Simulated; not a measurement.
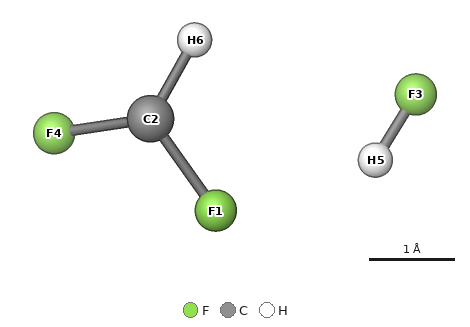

**Figure 1.** The input geometry (ball-and-stick view, seen on its broad side; atoms are numbered from 1 in the order of the input).

## Run report: CH₂F₃, single-point calculation

System: CH₂F₃, multiplicity 2.
Method: UKS PBE0-D4/def2-TZVPP.

The geometry is the reactant side of a reaction. The geometry comes from this level: PBE0-D4/def2-TZVP.

## The program's output
```
Functional definition: PBE0
  name "PBE0"
  cite "Adamo & Barone, J. Chem. Phys. 110, 6158 (1999) doi:10.1063/1.478522"
  cite "Perdew, Burke & Ernzerhof, Phys. Rev. Lett. 77, 3865 (1996) doi:10.1103/PhysRevLett.77.3865"
  parent pbe
  parameter a = 0.25
  parameter kappa = 0.804
  parameter beta = 0.06672455060314922
  exchange = (1 - a)*pbe_x(kappa = kappa, mu = beta*pi^2/3) + a*exact_x
  correlation = pbe_c(beta = beta)
766 factors; their error is unknown
mean field evaluation 1: about -9211.3081 eV, gradient 2.8e1 eV
mean field evaluation 2: about -9210.0904 eV, gradient 3.6e1 eV
mean field evaluation 4: about -9213.3963 eV, gradient 9.6e-1 eV
mean field evaluation 8: about -9213.3989 eV, gradient 4.0e-2 eV
mean field evaluation 16: about -9213.4353 eV, gradient 6.7e-5 eV
mean field -9213.43532845 eV, -338.5875032296 hartree, gradient 4.8e-5 eV, S^2 0.752625; 0 other end points of the search recorded, 0 dependent functions left out
reference -9213.43534686 eV, -338.5875039062 hartree; 18, 17 occupied and 134, 135 virtual orbitals, 766 factors
Total energy: -9213.47515566 eV, -338.5889668529 hartree
```

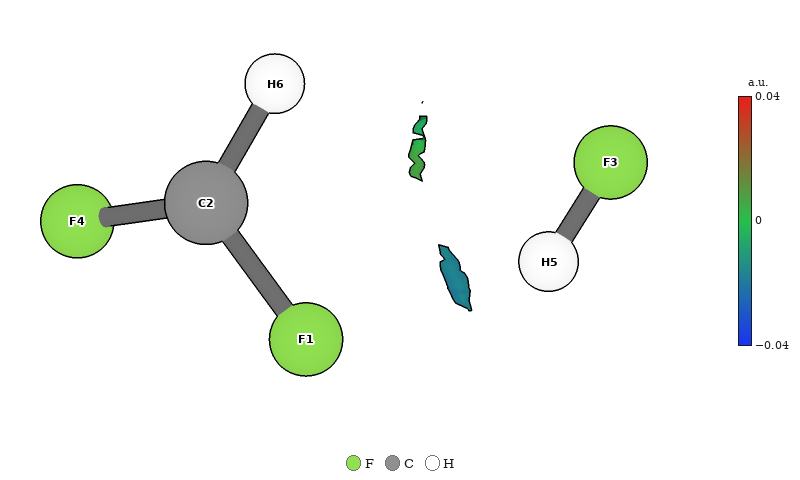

**Figure 2.** Non-covalent interaction (NCI) plot: the surface where the reduced density gradient is 0.5, for densities under 0.05 a.u., coloured by sign(λ₂)ρ; seen face on. H5···F1 (2.0 Å): a hydrogen bond (blue, attractive); between H6 and C2 on one side and F3 and H5 on the other: a weak, van der Waals-like contact (green).

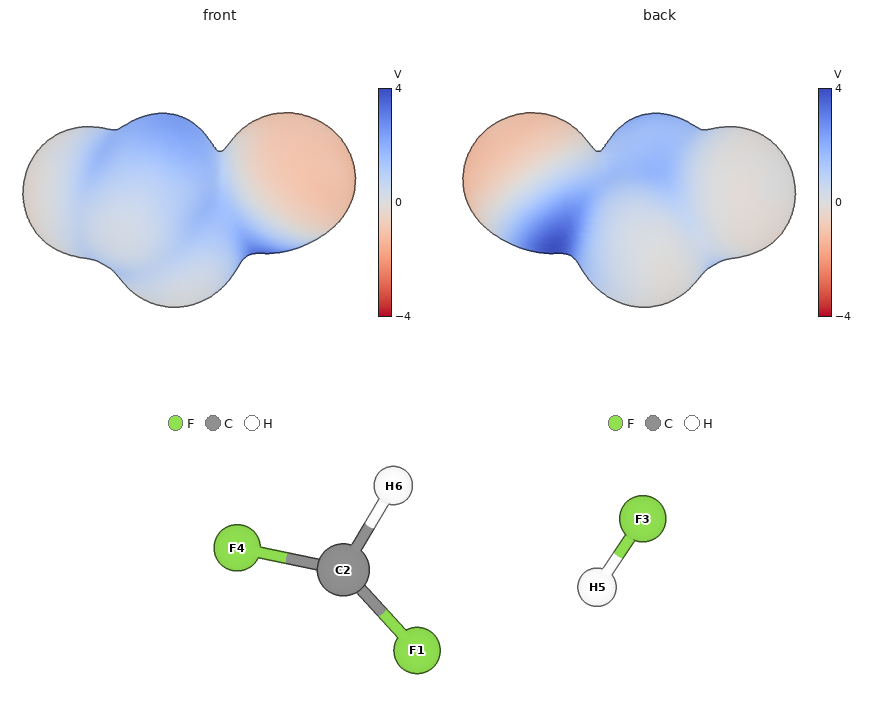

**Figure 3.** The molecular electrostatic potential painted on the density surface at 0.004 e/bohr³, seen at a tilt and from behind; the colour scale runs from red (negative) to blue (positive). The bare structure is drawn below in the same view.

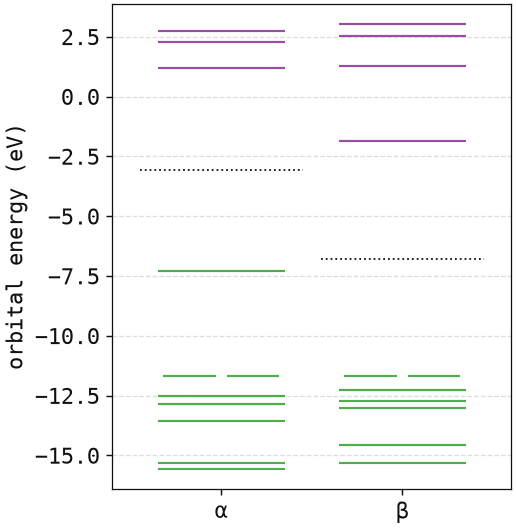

**Figure 4.** Orbital energies near the frontier for α and β spins; the dotted line parts filled from empty levels, and levels within 0.02 eV of each other stand side by side. α: highest filled −7.30 eV, lowest empty 1.20 eV, 8.50 eV apart; β: highest filled −11.67 eV, lowest empty −1.87 eV, 9.80 eV apart.

This output came from the following input.

## Input
```yaml
crystal:
  periodic: [false, false, false]
  atoms:
    - {symbol: F, position_ang: [0.494520, 0.747109, -0.541495]}
    - {symbol: C, position_ang: [0.452619, 0.546099, 0.778161]}
    - {symbol: F, position_ang: [-1.500286, -1.080936, -1.181329]}
    - {symbol: F, position_ang: [1.666874, 0.466971, 1.275123]}
    - {symbol: H, position_ang: [-0.888935, -0.426024, -1.406948]}
    - {symbol: H, position_ang: [-0.224692, -0.253319, 1.076589]}
basis:
  gaussian: {orbitals: def2-TZVPP}
magnetization: {spin_polarized: true, initial_magnetization: 1}
hamiltonian: {xc: pbe0, dispersion: d4}
output: {orbitals: {seedname: orbitals}}
```

Run as:
```bash
dft run in.yaml --threads 4 --pin off --events-out ev --progress --plain --max-ram 9574MiB
```

## Results in brief

```json
{"quantity": "outcome", "value": "converged"}
{"quantity": "total energy", "value": "−9213.4752 eV"}
{"quantity": "mean-field energy", "value": "−9213.4353 eV"}
{"quantity": "dispersion energy", "value": "−0.0398 eV"}
{"quantity": "⟨S²⟩", "value": "0.753"}
{"quantity": "SCF solution under orbital rotations", "value": "stable"}
{"quantity": "HOMO (either spin)", "value": "−7.30 eV"}
{"quantity": "LUMO (either spin)", "value": "−1.87 eV"}
{"quantity": "hardware", "value": "4 threads of Arm Neoverse V1, 23 GiB of memory available, shared host"}
{"quantity": "wall time", "value": "1.4 s (CPU time 4.9 s)"}
{"quantity": "peak memory", "value": "0.34 GiB"}
```
